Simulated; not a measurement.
# Preparing ZnO (P6_3mc) as a host crystal

Before any defect goes in: ZnO (P6_3mc) at rest, and how it screens a charge.

Program: an electronic-structure code. Level of theory: plane-wave PAW DFT, r2SCAN; relaxation of the host's cell and atoms; PAW set soft_1, in the first sound run; inputs show where later runs differ. Results are calculated unless marked as measured.

## (1) Set-up

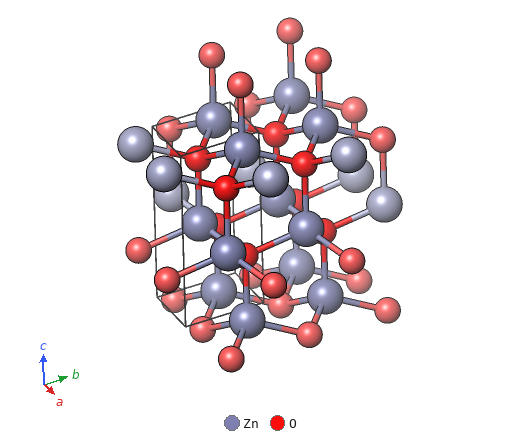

Start, viewed slightly off an axis; zinc blue, oxygen red. 2×2×1 cells are drawn. Some periodic images of atoms are drawn too.

## (2) Host cell relaxation

Cell and atoms are relaxed together, until forces and stress fall under their thresholds.

Contents of cell/input.yaml:

```yaml
crystal:
  lattice:
    - [3.237351, 0.0, 0.0]
    - [-1.6186755, 2.8036282, 0.0]
    - [0.0, 0.0, 5.2220613]
  atoms:
    - { symbol: Zn, position: [0.66666667, 0.33333333, 0.5005917] }
    - { symbol: Zn, position: [0.33333333, 0.66666667, 0.0005917] }
    - { symbol: O, position: [0.66666667, 0.33333333, 0.8797183] }
    - { symbol: O, position: [0.33333333, 0.66666667, 0.3797183] }
basis:
  ecutwfc: 500
  xc_grid: 2
hamiltonian:
  xc: r2scan
  pseudopotentials: { kind: paw, paw: { folder: soft_1 } }
kpoints:
  mp_grid: { grid: [10, 10, 6] }
scf:
  occupations: { method: fixed }
  max_iter: 100
relax:
  f_tol: 0.005
  max_steps: 60
  cell: {}
output:
  forces: true
  stress: true
checkpoint:
  write: "../cell.run"
  compress: false
  write_wavefunctions: false
  write_every: 100000
```

Launch:

```sh
$ dft run input.yaml --threads 32 --pin off --max-ram 84787MiB --backend cuda --events-out ev --progress --plain --runs-dir out --max-vram 78GiB
```

Numbers of over 12 decimals in the logs are rounded to 6 here.

The log of the run:

```text
[... repeated set-up lines and file paths are left out, and long positions are rounded to six places ...]
Engine: dft, aarch64-unknown-linux-gnu
Pseudopotentials: kind: paw
Pseudopotential: Zn, paw, valence charge 12, recommended cutoff 500 eV (meta_gga), soft_1/Zn.paw
Pseudopotential: O, paw, valence charge 6, recommended cutoff 500 eV (meta_gga), soft_1/O.paw
Functional definition: r2SCAN
  parameter k0 = 0.174
  parameter k1 = 0.065
  parameter a1 = 4.9479
  exchange = r2scan_x(k0 = k0, k1 = k1, a1 = a1)
  correlation = r2scan_c
[...]
Crystal: 4 atoms, lattice volume = 47.397 Å³
Basis set: ecut = 500 eV, 1177 PW (Γ), exchange–correlation on 48×48×80 points (8 copies of the dense FFT grid, shifted against one another)
Bands: 22, of which v1, the nominal top of the filled ones, is band 18 counted from 1 (17 counted from 0)
Symmetry: 12 space group operations
Space group: P63mc (ITA 186), of the structure as read, at distance tolerance 3.6e-5 Å
k-points: 56 of 600 (time reversal used)
Non-local potential: Zn, projectors of the file, l = 0: 2, l = 1: 2, l = 2: 3, l = 3: 1
Non-local potential: O, projectors of the file, l = 0: 2, l = 1: 2, l = 2: 1
PAW form: soft (Blöchl's): semilocal exchange-correlation on the pseudo side does not see the compensation charge
PAW frozen core: Zn, regenerated for the run's functional (the file was generated under x = pbe(κ = 0.804, μ = 0.219515), c = pbe(β = 0.066725))
PAW frozen core: O, regenerated for the run's functional (the file was generated under x = pbe(κ = 0.804, μ = 0.219515), c = pbe(β = 0.066725))
PAW one-centre angular grid: Zn, 590 points (default); XC on 160 Gauss nodes
PAW one-centre angular grid: O, 302 points (default); XC on 160 Gauss nodes
Initial density: superposition of atomic densities (chi_scale 0.1, normalization cell, long waves kept (reshape's long-wave potential 0.00 eV rms))
Initial wavefunctions: pseudopotential atomic-orbital guess
[...]
Functional: x = r2scan, c = r2scan; τ floored in thin density (d = 2e-4 eV/Å³)
SCF iter   1: F=—  HF=-7790.854318 eV  |Δ(HF+E_count)|=         —  Δρ=1.24e-1  dr2=3.83e0  dr2_τ=8.62e-2  Hψ=5795
preconditioner: auto → Resta (q_TF=auto, 2.606 Å⁻¹)  ε∞=5.7  [insulator: Δε(μ)=1.673 eV  Ē_g=14.865 eV  n_scr=22 (ndim 8)  ℏωp=32.4 eV  f_vac=0.000  ε∞_Penn≈5.7]
SCF iter   2: F=—  HF=-7789.894420 eV  |Δ(HF+E_count)|=   9.60e-1  Δρ=3.01e-2  dr2=3.59e-1  dr2_τ=1.73e-2  Hψ=2858
[...]
SCF iter   9: F=-7789.864603 eV  HF=-7789.864603 eV  |Δ(HF+E_count)|=   1.92e-7  Δρ=7.76e-6  dr2=2.11e-8  dr2_τ=1.17e-9  Hψ=5592
SCF 1 converged in 9 iterations: F = -7789.864603 eV  dr2 = 2.11e-8
  greatest PAW one-centre occupation: 0.987 electrons in one spin orbital (limit 2), on the Zn atom at site 1 (counted from 0), in its partial waves of l = 2
relax step   1: F+E_penalty+E_count = -7789.86460267 eV  Δ(F+E_penalty+E_count) = +0.000e0 eV  max|allowed force component| = 6.085e-3 eV/Å  Δτ_max = 0.0000 Å  P = -0.498 GPa  Ω = 47.397 Å³  (9 SCF iters, dr2 threshold 1.00e-7 eV, accepted)
[... the SCF cycles and remarks between the steps are left out from here to the last step ...]
relax step   2: F+E_penalty+E_count = -7789.86489065 eV  Δ(F+E_penalty+E_count) = -2.880e-4 eV  max|allowed force component| = 6.223e-3 eV/Å  Δτ_max = 0.0004 Å  P = -0.235 GPa  Ω = 47.313 Å³  energy of the carried Pulay correction = +8.119e-5 eV  (4 SCF iters, dr2 threshold 4.00e-7 eV, accepted)
relax step   3: F+E_penalty+E_count = -7789.86502876 eV  Δ(F+E_penalty+E_count) = -1.381e-4 eV  max|allowed force component| = 4.030e-3 eV/Å  Δτ_max = 0.0005 Å  P = +0.006 GPa  Ω = 47.236 Å³  energy of the carried Pulay correction = +1.552e-4 eV  (5 SCF iters, dr2 threshold 1.38e-7 eV, accepted)
[...]
iter 1 solved again at ethr=1.13e-7 eV; its pass at ethr=3.10e-3 eV (dr2=4.05e-5 eV) is discarded
SCF iter   1: F=—  HF=-7789.864732 eV  |Δ(HF+E_count)|=         —  Δρ=2.14e-5  dr2=8.55e-8  dr2_τ=2.85e-8  Hψ=9381
[...]
SCF iter   2: F=—  HF=-7789.864841 eV  |Δ(HF+E_count)|=   1.08e-4  Δρ=1.48e-5  dr2=3.94e-8  dr2_τ=2.81e-9  Hψ=2292
SCF iter   3: F=—  HF=-7789.864841 eV  |Δ(HF+E_count)|=   1.30e-9  Δρ=2.55e-6  dr2=1.34e-9  dr2_τ=4.12e-10  Hψ=1977
SCF iter   4: F=—  HF=-7789.864841 eV  |Δ(HF+E_count)|=   2.51e-9  Δρ=1.02e-6  dr2=3.87e-10  dr2_τ=4.37e-11  Hψ=2128
SCF iter   5: F=—  HF=-7789.864841 eV  |Δ(HF+E_count)|=  2.02e-10  Δρ=6.17e-7  dr2=1.36e-10  dr2_τ=5.83e-12  Hψ=2127
SCF iter   6: F=-7789.864841 eV  HF=-7789.864841 eV  |Δ(HF+E_count)|=  1.29e-10  Δρ=1.91e-7  dr2=1.95e-11  dr2_τ=6.31e-13  Hψ=7044
SCF 4 converged in 6 iterations: F = -7789.864841 eV  dr2 = 1.95e-11
relax step   4: F+E_penalty+E_count = -7789.86484074 eV  Δ(F+E_penalty+E_count) = +1.880e-4 eV  max|allowed force component| = 4.052e-3 eV/Å  Δτ_max = 0.0000 Å  P = +0.006 GPa  Ω = 47.236 Å³  stress off target by 2.33e-2 GPa  SCF on the basis re-selected at this cell (its energy is not comparable with the rows above)  (6 SCF iters)
basis re-selected at this cell: Δ(F+E_penalty+E_count) = +1.880e-4 eV, ΔP = -0.000 GPa vs the last step (what re-selecting the basis moved, of the pressure what is left beyond the Pulay correction that the steps carried, after the strain that the cell walked [...]
SCF converged after 6 iterations
Free energy (F): -7789.864841 eV
Harris-Foulkes:  -7789.864841 eV  (|F-HF|=1.82e-12)
Internal energy: -7789.864841 eV  (E = F + TS)
E sigma→0 (E₀):  -7789.864841 eV
Fermi energy:    6.918175 eV
--- Per-component energies (eV) ---
  E_band       = 47.846821
  E_kinetic    = 629.975706
  E_local      = -4446.295322  (includes V_loc(G=0)·N_el)
  E_nonlocal   = 1767.647354
  E_hartree    = 1676.904727
  E_xc         = -280.241608
  E_vxc        = -304.725094  (∫ρ·V_xc dr)
  E_paw        = -4167.118773  (= ΣΔE_a)
  E_vpaw       = -970.513409  (= ΣTr[D̂ρ^β])
  E_aug_tail   = 0.000657  (compensation charges beyond the density's cutoff)
  E_vtau       = 17.947538  (kinetic-family band-sum trace: ∫τ·v_τ [+ j·A + Jᵃ·Aᵃ] dr)
  E_ewald      = -2970.308465
  E_core_change = -0.429116  (= ΣΔE_core)
  E_smearing   = -0.000000  (= −TS)
  E_closure    = -0.000000  (closes the sum)
  Σ components = -7789.864841   (vs F -7789.864841, Δ=0.00e0)
--- Forces (eV/Å), atoms counted from 1 ---
  atom   1  Zn     0.00000000     0.00000000    -0.00369246
  atom   2  Zn     0.00000000    -0.00000000    -0.00369246
  atom   3  O      0.00000000    -0.00000000     0.00441084
  atom   4  O     -0.00000000     0.00000000     0.00441084
  max |Σ_I F_I| component: 1.44e-3 eV/Å
--- Stress (GPa, compression-positive) ---
       -0.002171      -0.000000      -0.000000
        0.000000      -0.002171      -0.000000
       -0.000000      -0.000000       0.023265
  P = ⅓ Tr σ = 0.0063 GPa (0.063 kbar)
--- Band table (eV; the first three rows and the last of 56) ---
  k-point 0: bands = ["-12.2228", "-11.5049", "1.0669", "1.0669", "1.1205", "1.1882", "1.2735", "1.2735", "2.3282", "2.3282", "2.5355", [... rest cut ...]
  k-point 1: bands = ["-12.1770", "-11.5556", "1.0685", "1.0720", "1.0748", "1.0748", "1.2529", "1.2529", "2.3470", "2.3470", "2.5274", [... rest cut ...]
--- Relaxed structure (3 steps of the walk, 3 accepted, 1 SCFs on fresh bases) ---
  F+E_penalty+E_count = -7789.86484074 eV   max|allowed force component| = 4.052e-3 eV/Å   (the final SCF, on the basis selected at the relaxed cell)
  cell:  # Å, volume = 47.2360 Å³
    - [3.234895, 0.0, 0]
    - [-1.617448, 2.801502, 0]
    - [0.0, 0, 5.212208]
  atoms:
    - { symbol: Zn, position: [0.666667, 0.333333, 0.500418] }
    - { symbol: Zn, position: [0.333333, 0.666667, 0.000418] }
    - { symbol: O, position: [0.666667, 0.333333, 0.879892] }
    - { symbol: O, position: [0.333333, 0.666667, 0.379892] }
```

It took 2.7 s on 1 × NVIDIA GB200 with 32 threads of Arm Neoverse V2, shared host; peak memory 0.95 GiB; 8.4 s of CPU time.

Relaxation path:

| step | energy less that of the first step (eV) | largest force component (eV/Å) | pressure (GPa) | volume (Å³) |
| --- | --- | --- | --- | --- |
| 1 | 0.0000 | 0.0061 | -0.50 | 47.40 |
| 2 | -0.0003 | 0.0062 | -0.23 | 47.31 |
| 3 | -0.0004 | 0.0040 | 0.01 | 47.24 |
| 4* | -0.0002 | 0.0041 | 0.01 | 47.24 |

Relaxation steps marked * repeat the geometry before them on a plane-wave basis chosen anew for their cell, so energy and pressure can jump there.

Forces are held to the 12 operations that the run works with; a distortion that breaks them can't arise in this run.

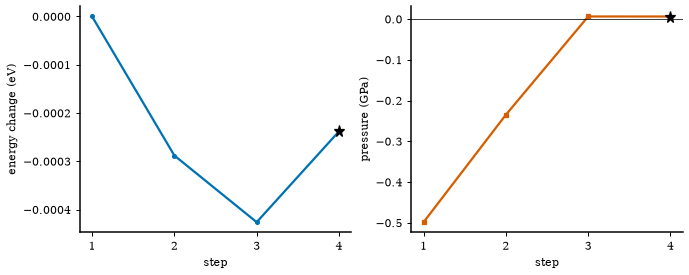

Energy and pressure along the relaxation. Stars mark steps on a basis chosen anew.

| conventional cell, symmetrised | before | after | change |
| --- | --- | --- | --- |
| a (Å) | 3.237 | 3.235 | -0.1 % |
| b (Å) | 3.237 | 3.235 | -0.1 % |
| c (Å) | 5.222 | 5.212 | -0.2 % |
| volume (Å³/atom) | 11.85 | 11.81 | -0.3 % |

Final coordinates:

```xyz
4
Lattice="3.2349 0.0000 0.0000 -1.6174 2.8015 0.0000 0.0000 0.0000 5.2122" Properties=species:S:1:pos:R:3 pbc="T T T"
Zn    1.6175    0.9338    2.6083
Zn    0.0000    1.8677    0.0022
O     1.6175    0.9338    4.5862
O     0.0000    1.8677    1.9801
```

This step gave:

```
pressure : 0.006307 GPa
```

## (3) Dielectric tensors of the host

The response to a uniform electric field gives the electronic dielectric tensor.

This step: plane-wave PAW DFPT, PBEsol; dielectric tensors, Born charges and zone-centre modes of the host; PAW set soft_1.

Contents of eps/input.yaml:

```yaml
crystal:
  lattice:
    - [3.2348953597, 0.0, 0.0]
    - [-1.6174476799, 2.8015015601, 0.0]
    - [0.0, 0.0, 5.2122082498]
  atoms:
    - { symbol: Zn, position: [0.6666666667, 0.3333333333, 0.5004175113] }
    - { symbol: Zn, position: [0.3333333333, 0.6666666667, 0.0004175113] }
    - { symbol: O, position: [0.6666666667, 0.3333333333, 0.8798924887] }
    - { symbol: O, position: [0.3333333333, 0.6666666667, 0.3798924887] }
basis:
  ecutwfc: 420
hamiltonian:
  xc: pbesol
  pseudopotentials: { kind: paw, paw: { folder: soft_1 }, xc_functional: pbe }
kpoints:
  mp_grid: { grid: [9, 9, 5] }
scf:
  occupations: { method: fixed }
  max_iter: 100
phonons:
  method: dfpt
  dielectric: true
  rigid_motions: translations
```

The log of the run:

```text
[...]
Crystal: 4 atoms, lattice volume = 47.236 Å³
Basis set: ecut = 420 eV, 941 PW (Γ), exchange–correlation on 48×48×72 points (8 copies of the dense FFT grid, shifted against one another)
Bands: 22, of which v1, the nominal top of the filled ones, is band 18 counted from 1 (17 counted from 0)
Symmetry: 12 space group operations
k-points: 115 of 405 (irreducible under 2 space group operations, time reversal used)
[...]
SCF iter   1: F=—  HF=-7685.185201 eV  |Δ(HF+E_count)|=         —  Δρ=1.10e-1  dr2=3.03e0  Hψ=11917
[...]
SCF iter   2: F=—  HF=-7684.362580 eV  |Δ(HF+E_count)|=   8.23e-1  Δρ=2.22e-2  dr2=2.12e-1  Hψ=5756
[...]
SCF iter  11: F=-7684.261888 eV  HF=-7684.261888 eV  |Δ(HF+E_count)|=  2.80e-10  Δρ=2.58e-7  dr2=2.54e-11  Hψ=15663
SCF 1 converged in 11 iterations: F = -7684.261888 eV  dr2 = 2.54e-11
[...]
the response reads at least the filled bands of the reference SCF and the lowest empty band at each k-point, and that SCF's band table does not vouch for those bands. The notice of the band table in this run's record says why
[...]
NSCF: frozen V_eff on 1 k-points
[...]
NSCF: frozen V_eff on 36 k-points, pencils in batches of 32, up to order 88
[...]
DFPT response loops at q = (0, 0, 0) (fractional): preconditioner auto → Resta (q_TF=auto, 2.608 Å⁻¹)  ε∞=9.3 (no band partly filled); β = 1.00, the filter's whole step (`scf.mixing.beta` (0.50) is not read by the response loops at its default; [...]
[...]
DFPT response loops at Γ: preconditioner auto → Resta (q_TF=auto, 2.608 Å⁻¹)  ε∞=9.3 (no band partly filled); β = 1.00, the filter's whole step (`scf.mixing.beta` (0.50) is not read by the response loops at its default; [...]
── the response to a field inside a basis, on 14×14×8 k-points: an SCF that follows is theirs, and a resumed run solves both again ──
[...]
Bands: 19, of which v1, the nominal top of the filled ones, is band 18 counted from 1 (17 counted from 0)
k-points: 224
[...]
Eigensolver: Dense (224 Hₖ)
SCF iter   1: F=—  HF=-7684.261032 eV  |Δ(HF+E_count)|=         —  Δρ=4.01e-4  dr2=1.54e-5
[...]
SCF iter   5: F=-7684.261030 eV  HF=-7684.261030 eV  |Δ(HF+E_count)|=   9.60e-8  Δρ=1.30e-5  dr2=3.27e-8
SCF 1 converged in 5 iterations: F = -7684.261030 eV  dr2 = 3.27e-8
[...]
WARN: field response: ε∞ stands inside a basis, on 14×14×8 points; [...]
SCF converged after 11 iterations
Free energy (F): -7684.261888 eV
[...]
Internal energy: -7684.261888 eV  (E = F + TS)
E sigma→0 (E₀):  -7684.261888 eV
Fermi energy:    7.140223 eV
[...]
--- Band table (eV; the first three rows and the last of 115) ---
[...]
--- Phonons (Γ-DFPT): 4 representative perturbations + reference (Σ response iterations 24) ---
  k mesh reduced under 2 symmetry operations, with k and −k counted as one. Each operation leaves every solved perturbation unchanged. A smaller set is not considered because the run solves the response to a homogeneous field
  ASR residual: 2.055e-4 → 0.000e0 eV/Å²; symmetrization residual: 2.175e-9 eV/Å²
  ASR residual per site (eV/Å²): 8.71e-5 8.71e-5 2.05e-4 2.05e-4
  Γ frequencies (cm⁻¹): 0.00 0.00 0.00 88.84 88.84 250.56 366.77 387.32 387.32 419.01 419.01 528.47
  ε∞ (high-frequency dielectric tensor):
        5.303922     0.000000    -0.000000
        0.000000     5.303922     0.000000
       -0.000000     0.000000     5.342954
  ε⁰ (static dielectric tensor: ions relaxed, cell fixed):
       10.108048     0.000000    -0.000000
        0.000000    10.108048    -0.000000
       -0.000000    -0.000000    10.971661
  ε⁰ − ε∞ (ionic part):
        4.804126    -0.000000    -0.000000
       -0.000000     4.804126    -0.000000
       -0.000000    -0.000000     5.628707
  softest optical mode at Γ: 88.84 cm⁻¹; the repairs (sum rule, projections) moved no ω² at Γ by more than (1.87 cm⁻¹)²
  Born effective charges Z* (e; rows j = field, columns β = displacement):
    site 0:
         2.10864   -0.00000   -0.00000
         0.00000    2.10864    0.00000
        -0.00000    0.00000    2.16135
    site 1:
         2.10864   -0.00000   -0.00000
         0.00000    2.10864   -0.00000
        -0.00000   -0.00000    2.16135
    site 2:
        -2.10864    0.00000    0.00000
        -0.00000   -2.10864   -0.00000
         0.00000    0.00000   -2.16135
    site 3:
        -2.10864    0.00000    0.00000
        -0.00000   -2.10864   -0.00000
         0.00000   -0.00000   -2.16135
  Z* charge neutrality: 1.723e-3 e pre-enforcement
  solved inside a basis spanned on kpoints, on 14×14×8 k-points transformed towards the longest dipole: ε∞ is read to err by 1.7e-2, Z* by 1.3e-2 e (field_mesh: kpoints solves on kpoints); Z* is corrected for what the basis lacks
  optical modes at Γ without the LO–TO term, one row a degenerate level:
      ω (cm⁻¹)  modes    IR ((D/Å)²/amu)
         88.84      2             0.0000
        250.56      1             0.0000
        366.77      1            16.7694
        387.32      2            31.9230
        419.01      2             0.0000
        528.47      1             0.0000
  optical modes at Γ + LO–TO along q̂ = [1.0000, 0.0000, 0.0000]:
      ω (cm⁻¹)  modes    IR ((D/Å)²/amu)
         88.84      2             0.0000
        250.56      1             0.0000
        366.77      1            16.7694
        387.32      1            15.9615
        419.01      2             0.0000
        528.47      1             0.0000
        534.70      1            15.9615
  optical modes at Γ + LO–TO along q̂ = [0.0000, 1.0000, 0.0000]:
      ω (cm⁻¹)  modes    IR ((D/Å)²/amu)
         88.84      2             0.0000
        250.56      1             0.0000
        366.77      1            16.7694
        387.32      1            15.9615
        419.01      2             0.0000
        528.47      1             0.0000
        534.70      1            15.9615
  optical modes at Γ + LO–TO along q̂ = [0.0000, 0.0000, 1.0000]:
      ω (cm⁻¹)  modes    IR ((D/Å)²/amu)
         88.84      2             0.0000
        250.56      1             0.0000
        387.32      2            31.9230
        419.01      2             0.0000
        525.58      1            16.7694
        528.47      1             0.0000
```

The job ended after 13 s (1 × NVIDIA GB200 with 32 threads; peak memory 2.3 GiB; 83 s of CPU time).

Electronic dielectric tensor:

```
5.30 0.00 0.00
0.00 5.30 0.00
0.00 0.00 5.34
```

Static dielectric tensor:

```
10.11  0.00  0.00
 0.00 10.11  0.00
 0.00  0.00 10.97
```

The principal values of the electronic dielectric tensor are 5.30, 5.30 and 5.34. The principal values of the static dielectric tensor are 10.11, 10.11 and 10.97.

(Continued in part 2 of 3.)

[Logs are printed without paths, hosts, clocks, repeated set-up lines and the standing remarks that a program may print on its own settings, such as how far it seeks lower states.]

[Hosts, paths, dates, database ids (printed as entryN), source tags and the programs' standing remarks are cut or masked in the printed files.]

[Runs of the host that timed out are not shown.]

[For some hosts the program warned that the k-mesh of the response run may be too coarse for force constants and the static dielectric constant; such warnings are not always shown.]
